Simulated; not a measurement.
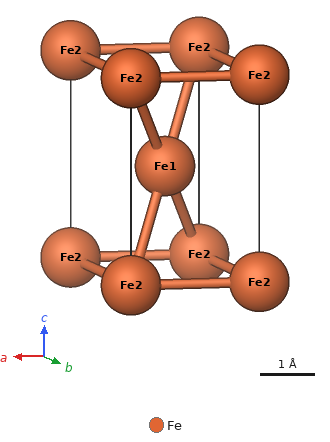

The structure as given in the input (ball-and-stick view of the reduced cell, seen at an oblique angle; atoms are numbered from 1 in the order of the input).

**Run report: Fe, single-point calculation**

- system: Fe (I4/mmm, 2 atoms in the cell)
- method: DFT, LDA, plane waves, PAW, spin-polarised

The structure derives from a Materials Project entry. Figures and captions count atoms from 1; the log counts them from 0 in places.

### Input file
```yaml
crystal:
  lattice:
    - [3.9621891213, 0.0, 0.0]
    - [0.0, 3.9621891134, -0.0002497238]
    - [0.0, 1.9810097684, 1.3500764014]
  atoms:
    - { symbol: Fe, position: [0.5, 0.5, 0.0], spin: 2.25 }
    - { symbol: Fe, position: [0.0, 0.0, 0.0], spin: 2.25 }
basis:
  ecutwfc: "350 eV"
kpoints:
  mp_grid: { grid: [9, 9, 25] }
hamiltonian:
  xc: lda
scf:
  occupations: { method: gaussian, width: 0.1 }
output:
  forces: true
  eigenvalues: true
  stress: true
magnetization:
  spin_polarized: true
```

Hardware: 4 threads of Intel Xeon @ 2.50GHz (Skylake/Cascade Lake), 12 GiB of memory available, shared host.

Launch command:
```bash
dft run input.yaml --threads 4 --pin off --max-ram 8192MiB --backend cpu --events-out ev --progress --plain --runs-dir out
```

### The program's output
```
Warning: basis.ecutwfc = 350 eV is below the records' recommended 420 eV, and the density's cutoff is lower with it unless basis.ecutrho_ratio is high enough to keep the records' density cutoff: compare with a run at a higher cutoff
Engine: dft, x86_64-unknown-linux-gnu
Pseudopotentials: kind: paw
Pseudopotential: Fe, paw, valence charge 16, recommended cutoff 420 eV (normal), Fe.paw
Functional definition: SPW92
  exchange = slater_x
  correlation = pw_c
Crystal: 2 atoms, lattice volume = 21.197 Å³
Basis set: ecut = 350 eV, 319 PW (Γ)
Bands: 23, of which v1, the nominal top of the filled ones, is band 16 counted from 1 (15 counted from 0)
Symmetry: 8 space group operations
Space group: C2/m (ITA 12), of the structure as read, at distance tolerance 2.8e-5 Å
Magnetic group: BNS 12.58 (UNI 65), of the structure as read, at distance tolerance 2.8e-5 Å
k-points: 565 of 2025
Non-local potential: Fe, projectors of the file, l = 0: 3, l = 1: 2, l = 2: 3, l = 3: 1
PAW form: soft (Blöchl's): semilocal exchange-correlation on the pseudo side does not see the compensation charge
PAW frozen core: Fe, regenerated for the run's functional, and the local potential with it (the file was generated under x = pbe(κ = 0.804, μ = 0.2195149727645171), c = pbe(β = 0.06672455060314922))
PAW one-centre angular grid: Fe, 590 points (default); XC on 64 Gauss nodes
Initial density: superposition of atomic densities (chi_scale 0.1, normalization cell)
Starting moments: Σ|m| = 4.5 μB on 2 of 2 sites
Initial wavefunctions: pseudopotential atomic-orbital guess
Functional: x = slater, c = lda
SCF iter   1: F=—  HF=-8840.113236 eV  |F-HF|=—  |Δ(HF+E_count)|=         —  Δρ=9.63e-2 (↑9.63e-2 ↓8.16e-2)  dr2=3.76e0  dr2_m=1.95e-1  M=3.770 μB ∫|m|=3.789 μB  β_m=0.30  ethr=3.10e-3  ⟨swp⟩=3.9  Hψ=91960  notcnv=0
Mixer restart at iter 1: flushing history
preconditioner: auto → none  [metal: Δε(μ)=0.002 eV  Ē_g=9.126 eV  σ=0.100 eV  W_gap=0.01  n_scr=6 (ndim 8)  ℏωp=32.3 eV  f_vac=0.000  D(μ)=2.15/eV (n_scr^D=30)  sad-step TF]
SCF iter   2: F=—  HF=-8838.685657 eV  |F-HF|=—  |Δ(HF+E_count)|=    1.43e0  Δρ=4.55e-2 (↑1.66e-2 ↓4.55e-2)  dr2=4.00e-1  dr2_m=1.02e-1  M=4.027 μB ∫|m|=4.069 μB  β_m=0.36  ethr=3.10e-3  ⟨swp⟩=2.5  Hψ=52289  notcnv=0  defer=1915
SCF iter   3: F=—  HF=-8839.081700 eV  |F-HF|=—  |Δ(HF+E_count)|=   3.96e-1  Δρ=2.52e-2 (↑2.52e-2 ↓1.65e-2)  dr2=1.61e-2  dr2_m=7.71e-2  M=4.119 μB ∫|m|=4.188 μB  β_m=0.64  ethr=1.25e-3  ⟨swp⟩=2.0  Hψ=36414  notcnv=0  defer=1906
SCF iter   4: F=—  HF=-8839.676281 eV  |F-HF|=—  |Δ(HF+E_count)|=   5.95e-1  Δρ=1.85e-2 (↑1.85e-2 ↓3.10e-3)  dr2=4.08e-2  dr2_m=1.95e-2  M=4.124 μB ∫|m|=4.212 μB  β_m=0.82  ethr=5.03e-5  ⟨swp⟩=2.0  Hψ=51837  notcnv=0  defer=1891
SCF iter   5: F=—  HF=-8839.783608 eV  |F-HF|=—  |Δ(HF+E_count)|=   1.07e-1  Δρ=7.54e-4 (↑4.37e-4 ↓7.54e-4)  dr2=1.13e-4  dr2_m=3.75e-5  M=4.087 μB ∫|m|=4.183 μB  β_m=0.79  ethr=5.03e-5  ⟨swp⟩=2.0  Hψ=50019  notcnv=0  defer=1886
SCF iter   6: F=—  HF=-8839.784064 eV  |F-HF|=—  |Δ(HF+E_count)|=   4.56e-4  Δρ=3.03e-4 (↑3.03e-4 ↓2.96e-4)  dr2=3.21e-5  dr2_m=2.01e-6  M=4.086 μB ∫|m|=4.183 μB  β_m=0.89  ethr=3.52e-7  ⟨swp⟩=2.0  Hψ=49066  notcnv=0  defer=1870
SCF iter   7: F=—  HF=-8839.784084 eV  |F-HF|=—  |Δ(HF+E_count)|=   2.03e-5  Δρ=8.12e-5 (↑8.12e-5 ↓2.08e-5)  dr2=1.18e-6  dr2_m=1.94e-7  M=4.087 μB ∫|m|=4.184 μB  β_m=0.86  ethr=1.00e-7  ⟨swp⟩=1.8  Hψ=31147  notcnv=0  defer=1870
SCF iter   8: F=—  HF=-8839.784084 eV  |F-HF|=—  |Δ(HF+E_count)|=   1.18e-8  Δρ=1.70e-5 (↑1.70e-5 ↓4.27e-6)  dr2=4.71e-8  dr2_m=8.36e-9  M=4.086 μB ∫|m|=4.184 μB  β_m=0.88  ethr=3.69e-9  ⟨swp⟩=2.2  Hψ=35264  notcnv=0  defer=1870
SCF iter   9: F=-8839.784084 eV  HF=-8839.784084 eV  |F-HF|=1.16e-10  |Δ(HF+E_count)|=   9.52e-9  Δρ=1.01e-6 (↑4.49e-7 ↓1.01e-6)  dr2=2.16e-10  dr2_m=4.27e-11  M=4.086 μB ∫|m|=4.184 μB  ethr=1.47e-10  ⟨swp⟩=4.5  Hψ=92068  notcnv=0
SCF 1 converged in 9 iterations: F = -8839.784084 eV  dr2 = 2.16e-10
  greatest PAW one-centre occupation: 1.003 electrons in one spin orbital (limit 2), on the Fe atom at site 1 (counted from 0), in its partial waves of l = 1
```

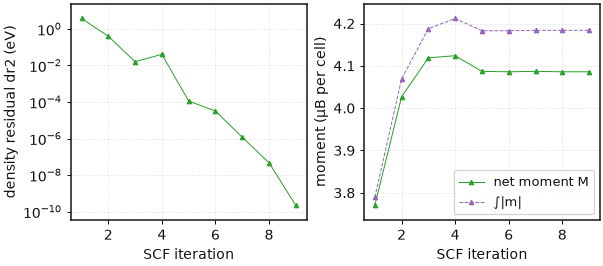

Convergence of the self-consistent field: density residual dr2 and magnetic moment against the SCF iteration. The residual comes down, with one marked jump up, by a factor of about 2.5, at step 4. The net moment goes from 3.8 to 4.1 μB per cell.

```
SCF converged after 9 iterations
Magnetization: 4.0863 μB (18.0432 up, 13.9568 down)
Absolute magnetization: 4.1843 μB (∫|ρ↑−ρ↓|, with the PAW one-centre terms)
Spin contamination: 0.0390 ħ² per cell (⟨S²⟩ above its minimum at these occupations)
Per-site moments (μB) at R_I (Å): [(2.045419817210876, 0.9888913003816673), (2.045419817210877, 0.9888913003816673)]
Free energy (F): -8839.784084 eV
Harris-Foulkes:  -8839.784084 eV  (|F-HF|=1.16e-10)
Internal energy: -8839.774256 eV  (E = F + TS)
E sigma→0 (E₀):  -8839.779170 eV
Entropy (-TS):   -0.009828 eV (-4.914 meV/atom)
Fermi energy:    19.824212 eV
--- Per-component energies (eV) ---
  E_band       = -381.485811
  E_kinetic    = 706.014854
  E_local      = -3968.363683  (includes V_loc(G=0)·N_el)
  E_nonlocal   = 448.552097
  E_hartree    = 1670.813631
  E_xc         = -235.751612
  E_vxc        = -305.140153  (∫ρ·V_xc dr)
  E_paw        = -2614.554407  (= ΣΔE_a)
  E_vpaw       = -604.180558  (= ΣTr[D̂ρ^β])
  E_aug_tail   = 0.003262  (compensation charges beyond the density's cutoff)
  E_ewald      = -4847.291470
  E_core_change = 0.803071  (= ΣΔE_core)
  E_smearing   = -0.009828  (= −TS)
  E_closure    = -0.000000  (closes the sum)
  Σ components = -8839.784084   (vs F -8839.784084, Δ=0.00e0)
--- Forces (eV/Å), atoms counted from 1 ---
  atom   1  Fe    -0.00000000    -0.00000000     0.00000000
  atom   2  Fe     0.00000000     0.00000000     0.00000000
  max |Σ_I F_I| component: 1.10e-29 eV/Å
--- Stress (GPa, compression-positive) ---
       -5.610291       0.000000       0.000000
        0.000000      -5.460834      -0.002845
        0.000000      -0.002845       0.337989
  P = ⅓ Tr σ = -3.5777 GPa (-35.777 kbar)
--- Band table (eV; the first three rows and the last of 1130) ---
  k-point 0 ↑: bands = ["-67.5754", "-67.4669", "-34.2210", "-33.8327", "-33.6801", "-33.6795", "-33.6706", "-33.6654", "10.7582", "14.4354", "16.3013", "17.1754", "17.4218", "17.4220", "18.7111", "18.7165", "18.9507", "18.9768", "19.9166", "20.3556", "27.4618", "38.8008", "41.5931"]
  k-point 1 ↑: bands = ["-67.5718", "-67.4663", "-34.2116", "-33.8392", "-33.6859", "-33.6852", "-33.6787", "-33.6784", "10.9061", "14.5448", "16.2769", "17.2195", "17.4077", "17.4078", "18.7395", "18.7573", "18.8796", "18.9805", "19.1148", "21.2900", "27.4743", "38.0707", "40.5440"]
  k-point 2 ↑: bands = ["-67.5612", "-67.4645", "-34.1853", "-33.8583", "-33.7151", "-33.7026", "-33.7023", "-33.7017", "11.3419", "14.8428", "16.2120", "17.3512", "17.3836", "17.3837", "18.2586", "18.6788", "18.8093", "18.8746", "18.9886", "22.5240", "27.5211", "36.5141", "38.3943"]
  k-point 564 ↓: bands = ["-65.1222", "-65.1212", "-31.9759", "-31.9741", "-31.5961", "-31.5957", "-31.4075", "-31.4057", "15.6812", "15.6818", "17.5601", "17.6163", "20.1832", "20.3595", "21.0621", "21.0844", "21.5197", "21.9196", "22.3986", "22.6880", "29.2449", "29.2545", "38.0664"]
```

### Results in brief

| quantity | value |
| --- | --- |
| outcome | converged |
| space group (tolerance 0.01 Å) | I4/mmm (139) |
| electrons treated | 32 |
| free energy | −8839.7841 eV |
| Fermi energy | 19.824 eV |
| gap on the k-point mesh | none (metallic) |
| net moment of the cell | 4.09 μB |
| integrated absolute moment | 4.18 μB |
| pressure | −3.58 GPa |
| largest force (length of the vector) | under 0.001 eV/Å |
| wall time | 17 s (CPU time 57 s) |
| peak memory | 0.69 GiB |

### Notes

Settings chosen away from the usual ones: basis.ecutwfc set to 350 eV (from 420). These settings are looser than, or depart from, a standard set-up, so the numbers are not reference values for this system. The program warns: the cutoff is below the recommended one.
